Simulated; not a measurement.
# Charge state −1 of H_i (bond centre, by O) in SiO2 (P4_2/mnm), part 2 of 2

How does the lattice of SiO2 (P4_2/mnm) respond to H_i (bond centre, by O) at charge −1, and which states lie at the filling edge? The model is a cell of 96 host atoms with 1 H put in.

Plane-wave PAW DFT, r2SCAN; relaxation and single points of a defect supercell at fixed charge in a uniform background.

So far. Step 2 (Relaxation, r2SCAN): Among the bonds that opened: O81–Si74 1.76 to 2.39 Å.

**3. Levels and charges at this geometry**

Level of this step: plane-wave PAW DFT, r2SCAN; single point of a charged defect supercell on the structure relaxed with r2SCAN; PAW set soft_1.

The relaxed structure is kept and the sampling changed to a 2×2×2 shifted mesh. This run also reports how far each state near the gap is spread.

The sampling is now a 2×2×2 shifted mesh.

Input file qm1.point/input.yaml:

```yaml
crystal:
  checkpoint: "../qm1.relax.run"
  host: checkpoint
total_charge: -1
basis:
  ecutwfc: 500
  xc_grid: 2
hamiltonian:
  xc: r2scan
  pseudopotentials: { kind: paw, paw: { folder: soft_1 } }
kpoints:
  mp_grid: { grid: [2, 2, 2], shift: [0.5, 0.5, 0.5] }
scf:
  occupations: { method: fermi_dirac, width: 0.01 }
  max_iter: 60
output:
  forces: true
  eigenvalues: true
  charged_corrections:
    epsilon: [3.41, 3.41, 3.58]
    static_epsilon: [11.6, 11.6, 9.01]
    defect_position: [0.63901, 0.73599, 0.3125]
  eigenstates: { localisation: true }
  populations: true
  band_densities: [{ bands: [v1, v1] }, { bands: [c1, c1] }]
  write_density: true
  write_potential: true
  volumetric_format: npy
  elf: true
checkpoint:
  read: "../qm1.relax.run"
  write: "../qm1.point.run"
  compress: false
  write_wavefunctions: false
  write_every: 100000
```

Started as:

```console
$ dft run input.yaml --threads 8 --pin off --max-ram 22609MiB --backend cpu --events-out ev --progress --plain --runs-dir out
```

Numbers of over 12 decimals in the logs are rounded to 6 here.

The program printed:

```text
[...]
crystal.checkpoint: the structure is that of <dir>, a `relax` run, at its step 16: its result, under r2scan at a charge of -1 e; 97 atoms read, 0 with a starting moment; crystal.structure_sha256 for this input is
[...]
Crystal: 97 atoms, lattice volume = 747.688 Å³
Basis set: ecut = 500 eV, 18959 PW (Γ), exchange–correlation on 150×150×180 points (8 copies of the dense FFT grid, shifted against one another)
Bands: 354, of which v1, the nominal top of the filled ones, is band 257 counted from 1 (256 counted from 0)
Symmetry: 1 space group operations
[...]
k-points: 4 of 8 (time reversal used)
[...]
SCF iter   5: F=-56946.671764 eV  HF=-56946.671764 eV  |F-HF|=2.53e-8  |Δ(HF+E_count)|=   1.43e-7  Δρ=2.91e-6  dr2=3.91e-8  dr2_τ=5.65e-9  ethr=1.95e-11  ⟨swp⟩=21.5  Hψ=12772  notcnv=0
SCF 1 converged in 5 iterations: F = -56946.671764 eV  dr2 = 3.91e-8
[...]
SCF converged after 5 iterations
Free energy (F): -56946.671764 eV
[...]
Internal energy: -56946.671764 eV  (E = F + TS)
E sigma→0 (E₀):  -56946.671764 eV
Fermi energy:    14.806232 eV
[...]
--- Forces (eV/Å), atoms counted from 1 ---
  atom   1  Si    -0.00722163     0.00374260     0.00643595
  atom   2  Si     0.00117153    -0.00033604    -0.00104984
  [... 25 atoms left out ...]
  atom  28  Si     0.01222450    -0.01051188    -0.00287199
  [... 24 atoms left out ...]
  atom  53  O     -0.02310077    -0.03043346    -0.00308833
  [... 20 atoms left out ...]
  atom  74  Si     0.00574324    -0.00649640    -0.00467560
  [... 3 atoms left out ...]
  atom  78  O     -0.02057901    -0.01859574     0.00283128
  [... 1 atom left out ...]
  atom  80  O      0.01088830     0.00162307     0.00873031
  atom  81  O      0.00724219     0.02001408     0.00571150
  atom  82  O      0.01661998    -0.02726736    -0.01623659
  atom  83  O     -0.01928573     0.02755005    -0.00438566
  [... 1 atom left out ...]
  atom  85  Si    -0.00341505     0.00007290     0.00507350
  [... 11 atoms left out ...]
  atom  97  H     -0.00149421     0.00660987     0.00666043
  max |Σ_I F_I| component: 8.03e-3 eV/Å
[...]
F Makov-Payne    = n/a  (the rows are of the electrons' constant alone; dft place-levels tells what screens the charge)
[...]
--- Band table (eV) ---
[...]
[... further k-points left out ...]
--- Löwdin populations: 97 sites ---
  site symbol       q [e]
     0     Si      2.3382
     1     Si      2.3484
  [... 25 atoms left out ...]
    27     Si      2.3435
  [... 24 atoms left out ...]
    52      O      6.7282
  [... 20 atoms left out ...]
    73     Si      2.5588
  [... 3 atoms left out ...]
    77      O      6.7323
  [... 1 atom left out ...]
    79      O      6.7703
    80      O      6.8239
    81      O      6.7699
    82      O      6.7398
  [... 1 atom left out ...]
    84     Si      2.3409
  [... 11 atoms left out ...]
    96      H      1.1397
  spilling = 0.012074 (of n_electrons = 514.000000)
--- Band densities, each state counted as filled ---
  window                                       electrons  max residual (eV)  cut levels
  bands: [v1, v1]                               2.000000             2.3e-9           0
  bands: [c1, c1]                               2.000000             3.3e-4           0
```

Elapsed: 81 s, on 8 threads of Arm Neoverse V2, shared host; peak memory 6.2 GiB.

Under r2SCAN at a 2×2×2 shifted mesh the largest force component on this structure is 0.03 eV/Å.

From eigenstates.tsv, first k-point; energies on the run's zero. The participation number counts the atoms that a state is spread over, of 97; bands count from 0.

| spin | band | energy (eV) | occupation | participation | largest share on | share |
| --- | --- | --- | --- | --- | --- | --- |
| both | 251 | 9.239 | 2.00 | 30.9 | O82 | 0.12 |
| both | 252 | 9.306 | 2.00 | 50.3 | O24 | 0.04 |
| both | 253 | 9.594 | 2.00 | 11.5 | O81 | 0.23 |
| both | 254 | 9.682 | 2.00 | 17.5 | O81 | 0.21 |
| both | 255 | 10.085 | 2.00 | 22.3 | O81 | 0.16 |
| both | 256 | 12.581 | 2.00 | 4.9 | H97 | 0.32 |
| both | 257 | 16.987 | 0.00 | 86.2 | Si87 | 0.02 |
| both | 258 | 18.155 | 0.00 | 75.5 | Si25 | 0.03 |
| both | 259 | 18.382 | 0.00 | 59.7 | Si87 | 0.04 |
| both | 260 | 18.452 | 0.00 | 71.8 | Si26 | 0.05 |
| both | 261 | 18.506 | 0.00 | 54.3 | Si52 | 0.07 |

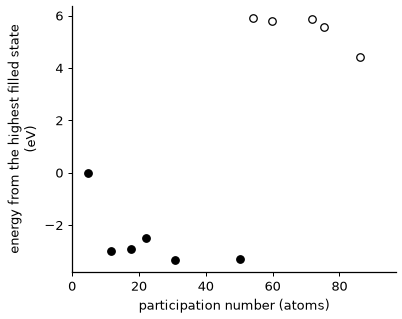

States next to the filling edge at the first k-point: energy against spread. Filled marks are occupied, open marks empty.

Under r2SCAN at the first k-point of a 2×2×2 shifted mesh, the highest filled state is spread over 5 of 97 atoms, and the lowest empty one, 4.41 eV above it, is spread over 86 of 97 atoms.

Valence electrons by atom (Löwdin), nearest atoms first, with the excess over far atoms of the same element, which can also hold differences between inequivalent host sites (the log counts sites from 0):

| atom | distance from the centre (Å) | electrons | excess |
| --- | --- | --- | --- |
| H97 | 0.82 | 1.140 | - |
| Si74 | 1.00 | 2.559 | 0.212 |
| O81 | 1.40 | 6.824 | 0.085 |
| O83 | 1.81 | 6.740 | 0.001 |
| O78 | 2.02 | 6.732 | -0.007 |
| Si85 | 2.10 | 2.341 | -0.005 |
| O80 | 2.22 | 6.770 | 0.031 |
| O82 | 2.30 | 6.770 | 0.031 |

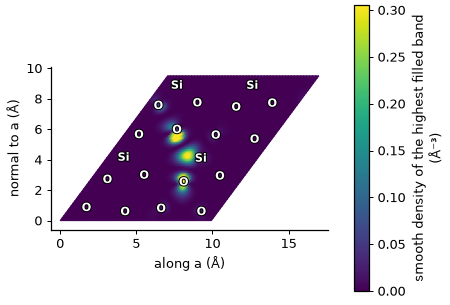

Smooth density of the highest filled band in the ac plane at fractional y = 0.736, through the centre, with atoms of Si and O within 0.45 Å of it.

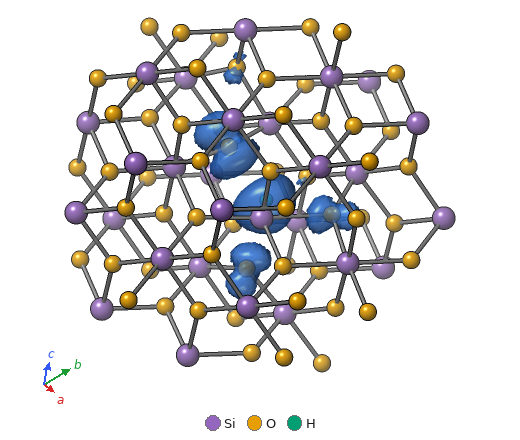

Surface of smooth density of the highest filled band = 0.067 Å⁻³, which holds about 70 % of the integral of its size. Atoms within 5.5 Å of the centre are drawn.

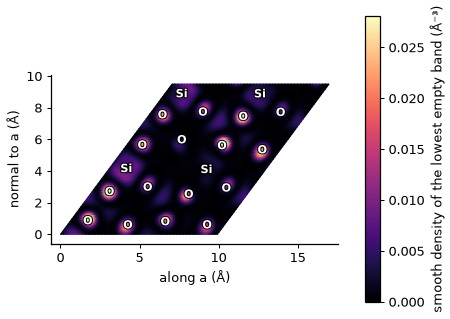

Smooth density of the lowest empty band in the ac plane at fractional y = 0.736, through the centre, with atoms of Si and O within 0.45 Å of it.

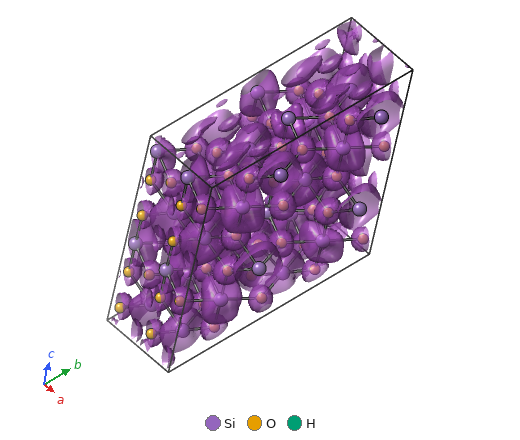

Surface of smooth density of the lowest empty band = 0.004 Å⁻³, which holds about 70 % of the integral of its size.

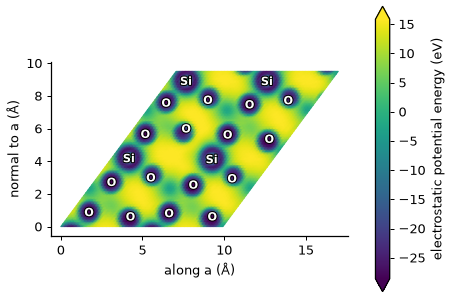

Electrostatic potential energy in the ac plane at fractional y = 0.736, through the centre, with atoms of Si and O within 0.45 Å of it. With pseudopotentials it is smooth inside the atoms' cores, unlike the true potential.

**4. One more run at this charge**

The first relaxation is repeated from another random start, with a change in its input.

Input file qm1.try0/input.yaml:

```yaml
crystal:
  lattice:
    - [0.0, 4.18479536, 2.66840475]
    - [4.18479536, 0.0, 2.66840475]
    - [4.18479536, 4.18479536, 0.0]
  atoms:
    - { symbol: Si, position: [0.0, 0.0, 0.0] }
    - { symbol: Si, position: [0.5, 0.5, 0.5] }
    - { symbol: Si, position: [0.25, 0.25, 0.25] }
    - { symbol: Si, position: [0.75, 0.75, 0.75] }
    - { symbol: O, position: [0.0, 0.0, 0.30610335] }
    - { symbol: O, position: [0.5, 0.5, 0.80610335] }
    - { symbol: O, position: [0.0, 0.0, 0.69389665] }
    - { symbol: O, position: [0.5, 0.5, 0.19389665] }
    - { symbol: O, position: [0.05610335, 0.44389665, 0.75] }
    - { symbol: O, position: [0.55610335, 0.94389665, 0.25] }
    - { symbol: O, position: [0.44389665, 0.05610335, 0.75] }
    - { symbol: O, position: [0.94389665, 0.55610335, 0.25] }
  supercell: [2, 2, 2]
  defects:
    - { interstitial: { symbol: H, position: [0.63901, 0.73599, 0.3125] } }
total_charge: -1
basis:
  ecutwfc: 500
  xc_grid: 2
hamiltonian:
  xc: r2scan
  pseudopotentials: { kind: paw, paw: { folder: soft_1 } }
kpoints:
  mp_grid: { grid: [1, 1, 1], shift: [0.25, 0.25, 0.25] }
scf:
  occupations: { method: fixed }
  max_iter: 60
output:
  forces: true
  charged_corrections:
    epsilon: [3.41, 3.41, 3.58]
    static_epsilon: [11.6, 11.6, 9.01]
    defect_position: [0.63901, 0.73599, 0.3125]
relax:
  f_tol: 0.02
  max_steps: 40
  random_displacement: { amplitude: 0.15, seed: 5840 }
```

The program printed:

```text
[...]
Crystal: 97 atoms, lattice volume = 747.688 Å³
Basis set: ecut = 500 eV, 18959 PW (Γ), exchange–correlation on 150×150×180 points (8 copies of the dense FFT grid, shifted against one another)
Bands: 354, of which v1, the nominal top of the filled ones, is band 257 counted from 1 (256 counted from 0)
Symmetry: 1 space group operations
k-points: 1
[...]
SCF iter   1: F=—  HF=-56923.516792 eV  |F-HF|=—  |Δ(HF+E_count)|=         —  Δρ=1.57e-1  dr2=1.58e2  dr2_τ=2.08e1  ethr=3.10e-3  ⟨swp⟩=6.0  Hψ=1152  notcnv=0  defer=94
[...]
SCF iter   3: F=—  HF=-56899.736035 eV  |F-HF|=—  |Δ(HF+E_count)|=    3.82e0  Δρ=3.23e-2  dr2=5.85e0  dr2_τ=5.69e-1  ethr=2.55e-3  ⟨swp⟩=3.0  Hψ=607  notcnv=0  defer=75
automatic band count: iteration 3 solves 335 bands in place of 354: the levels show a gap, and the empty bands left out lie too high to hold charge; the band table lists the bands solved (type scf.n_extra_bands for more)
SCF iter   4: F=—  HF=-56900.450273 eV  |F-HF|=—  |Δ(HF+E_count)|=   7.14e-1  Δρ=2.65e-2  dr2=8.73e0  dr2_τ=5.01e-1  ethr=1.14e-3  ⟨swp⟩=4.0  Hψ=546  notcnv=0  defer=76
[...]
SCF iter  13: F=-56899.776540 eV  HF=-56899.776541 eV  |F-HF|=3.02e-7  |Δ(HF+E_count)|=   6.38e-7  Δρ=5.28e-6  dr2=3.49e-7  dr2_τ=4.37e-9  ethr=1.95e-9  ⟨swp⟩=5.0  Hψ=854  notcnv=0
SCF 1 converged in 13 iterations: F = -56899.776540 eV  dr2 = 3.49e-7
[...]
relax step   1: F+E_penalty+E_count = -56899.77654027 eV  Δ(F+E_penalty+E_count) = +0.000e0 eV  max|allowed force component| = 4.520e1 eV/Å  Δτ_max = 0.0000 Å  (13 SCF iters, dr2 threshold 1.00e-5 eV, accepted)
[...]
relax step   2: F+E_penalty+E_count = -56927.42989044 eV  Δ(F+E_penalty+E_count) = -2.765e1 eV  max|allowed force component| = 1.487e1 eV/Å  Δτ_max = 0.1533 Å  (8 SCF iters, dr2 threshold 1.00e-4 eV, accepted)
[...]
relax step   5: F+E_penalty+E_count = -56945.81719552 eV  Δ(F+E_penalty+E_count) = -5.833e-1 eV  max|allowed force component| = 2.060e0 eV/Å  Δτ_max = 0.2000 Å  (6 SCF iters, dr2 threshold 1.00e-4 eV, accepted)
[...]
relax step  10: F+E_penalty+E_count = -56946.34588057 eV  Δ(F+E_penalty+E_count) = -2.592e-2 eV  max|allowed force component| = 1.302e-1 eV/Å  Δτ_max = 0.1500 Å  (6 SCF iters, dr2 threshold 4.45e-6 eV, accepted)
[...]
relax step  14: F+E_penalty+E_count = -56946.35010479 eV  Δ(F+E_penalty+E_count) = -6.975e-8 eV  max|allowed force component| = 1.860e-2 eV/Å  Δτ_max = 0.0000 Å  (3 SCF iters, accepted)
NSCF: frozen V_eff on 1 k-points
[...]
SCF 15 converged in 2 iterations: F = -56946.350105 eV  dr2 = 1.56e-9
[...]
SCF converged after 2 iterations
Free energy (F): -56946.350105 eV
[...]
Internal energy: -56946.350105 eV  (E = F + TS)
E sigma→0 (E₀):  -56946.350105 eV
Fermi energy:    12.588323 eV
[...]
--- Forces (eV/Å), atoms counted from 1 ---
  atom   1  Si    -0.00152367     0.00083598    -0.00071410
  atom   2  Si    -0.00208917     0.00293117     0.00137487
  [... 25 atoms left out ...]
  atom  28  Si     0.00165409     0.00214148     0.00391164
  [... 45 atoms left out ...]
  atom  74  Si     0.01859629    -0.00136769    -0.00405291
  [... 3 atoms left out ...]
  atom  78  O     -0.00137998     0.00037173     0.00034446
  [... 1 atom left out ...]
  atom  80  O      0.00007911     0.00004824    -0.00069939
  atom  81  O      0.00304038    -0.00146411     0.00681852
  atom  82  O     -0.00097336     0.00336455    -0.00517586
  atom  83  O     -0.00186607     0.00168124     0.00321829
  atom  84  O     -0.00312306     0.00066871    -0.00091998
  atom  85  Si     0.00293058     0.00239495     0.00353979
  [... 11 atoms left out ...]
  atom  97  H     -0.01091187    -0.00011537     0.00125364
  max |Σ_I F_I| component: 2.50e-3 eV/Å
[...]
--- Band table (eV) ---
[...]
--- Relaxed structure (14 steps of the walk, 13 accepted, 0 SCFs on fresh bases) ---
  F+E_penalty+E_count = -56946.35010479 eV   max|allowed force component| = 1.860e-2 eV/Å
  atoms:
    - { symbol: Si, position: [0.005103, 0.007590, -0.007159] }
    - { symbol: Si, position: [0.251044, 0.249859, 0.247418] }
    [... 25 atoms left out ...]
    - { symbol: Si, position: [0.370294, 0.869349, 0.375205] }
    [... 45 atoms left out ...]
    - { symbol: Si, position: [0.765825, 0.753449, 0.234704] }
    [... 3 atoms left out ...]
    - { symbol: O, position: [0.769080, 0.740715, 0.410478] }
    [... 1 atom left out ...]
    - { symbol: O, position: [0.751208, 0.752304, 0.093448] }
    - { symbol: O, position: [0.467434, 0.698040, 0.392166] }
    - { symbol: O, position: [0.797375, 0.995194, 0.095545] }
    - { symbol: O, position: [0.719175, 0.532999, 0.371411] }
    - { symbol: O, position: [0.979123, 0.782618, 0.117452] }
    - { symbol: Si, position: [0.492954, 0.503630, 0.497939] }
    [... 11 atoms left out ...]
    - { symbol: H, position: [0.632132, 0.811157, 0.324563] }
```

Elapsed: 2.6 min, on 8 threads; peak memory 2.2 GiB; 20 min of CPU time.

The change under test: another random start. Keys that steer the run, such as step limits, occupations and the start, can differ too, as the input shows.

Relaxation path:

| step | energy less that of the first step (eV) | largest force component (eV/Å) |
| --- | --- | --- |
| 1 | 0.0000 | 45.2029 |
| 2 | -27.6534 | 14.8656 |
| 3 | -41.5170 | 9.2550 |
| 4 | -45.4574 | 2.6612 |
| 5 | -46.0407 | 2.0599 |
| 6 | -46.3460 | 1.2495 |
| 7 | -46.2674 | 1.1901 |
| 8 | -46.4889 | 0.5157 |
| 9 | -46.5434 | 0.1855 |
| 10 | -46.5693 | 0.1302 |
| 11 | -46.5726 | 0.1037 |
| 12 | -46.5731 | 0.0649 |
| 13 | -46.5736 | 0.0185 |
| 14 | -46.5736 | 0.0186 |

Relaxation step 7 was tried and not accepted.

The atoms that moved most (Å, from the sites as typed, ahead of the random displacement, the mean shift of all atoms taken out):

| atom | dx | dy | dz | length |
| --- | --- | --- | --- | --- |
| H97 | 0.734 | 0.059 | 0.355 | 0.817 |
| O81 | -0.053 | -0.348 | -0.460 | 0.580 |
| O78 | -0.012 | 0.237 | 0.043 | 0.242 |
| O82 | -0.048 | -0.069 | 0.218 | 0.234 |
| O30 | 0.113 | -0.166 | -0.082 | 0.217 |
| Si74 | -0.095 | 0.020 | 0.094 | 0.135 |
| O79 | -0.097 | 0.027 | -0.043 | 0.109 |
| O22 | -0.001 | -0.013 | -0.087 | 0.088 |

With the change (another random start) the relaxation ends 0.005 eV below the first, level with it.

From the caveats of place-levels on the r2SCAN run of this state at a 2×2×2 shifted mesh, each cut to its opening words:

- charge −1: the far atoms show a dipole or second moment of the defect's charge, for which the correction takes or leaves out 0.138 eV: further moments aren't read, and [...]
- charge −1: its displacements don't fall off away from the defect: farther atoms stand 0.018 Å off the host's places

The relaxation ends 480 meV an atom lower than the displaced start, with a largest force component of 0.019 eV/Å.

**5. Results**

```yaml
charge: −1
total_moment: none, the run has no spin polarisation
energy_gained_in_the_first_finished_relaxation_of_this_state_as_set_up: 22.14 eV, from the start as set up
largest_displacement_from_the_places_given_at_the_start: 0.82 Å
neighbours_of_h97: Si 1.35, O 1.73, O 1.91, O 1.97, O 1.98, Si 2.26 Å
correction_by_place_levels_image_charge_and_alignment_r2scan: 0.18 eV
highest_filled_state_at_the_first_k_point: spread over 5 of 97 atoms
lowest_empty_state_at_the_first_k_point: 4.41 eV above it, spread over 86 of 97 atoms
```

In words: At charge −1 the cell relaxes by 22.14 eV from its start (a figure that depends in part on that start) in its first finished relaxation; after the last one (r2SCAN) atoms stand up to 0.82 Å from the places given at the start; at the first k-point the highest filled state is spread over 5 of 97 atoms and the lowest empty one lies 4.41 eV above it. place-levels (r2SCAN) holds charge −1 at 0 μB, and puts (0/−1) at 3.50 eV (no change of the lowest state) above the valence top, with a gap of 6.53 eV. The energy fell by 22.140 eV from the randomly displaced start; against the sites as typed, H97 ends farthest off, by 0.82 Å, once the mean shift is taken out. H97 ends 0.82 Å from where it was put, so the defect's name tells the start alone. Against a neutral run at the same places, place-levels reads the difference in charge as narrow (1.23 Å where it is widest against the cell, wide from 1.37 Å); the carrier so read can be that of either run. With the change (another random start) the relaxation ends 0.005 eV below the first, level with it. Limits: r2SCAN makes the gap too small and tends to spread out bound carriers.

[Logs are printed without paths, hosts, clocks, repeated set-up lines and the standing remarks that a program may print on its own settings, such as how far it seeks lower states.]

[Hosts, paths, dates, database ids (printed as entryN), source tags and the programs' standing remarks are cut or masked in the printed files.]

[A defect's name tells the site on which it was built; relaxed atoms can leave that site.]

[For some hosts the program warned that the k-mesh of the response run may be too coarse for force constants and the static dielectric constant; such warnings are not shown here.]
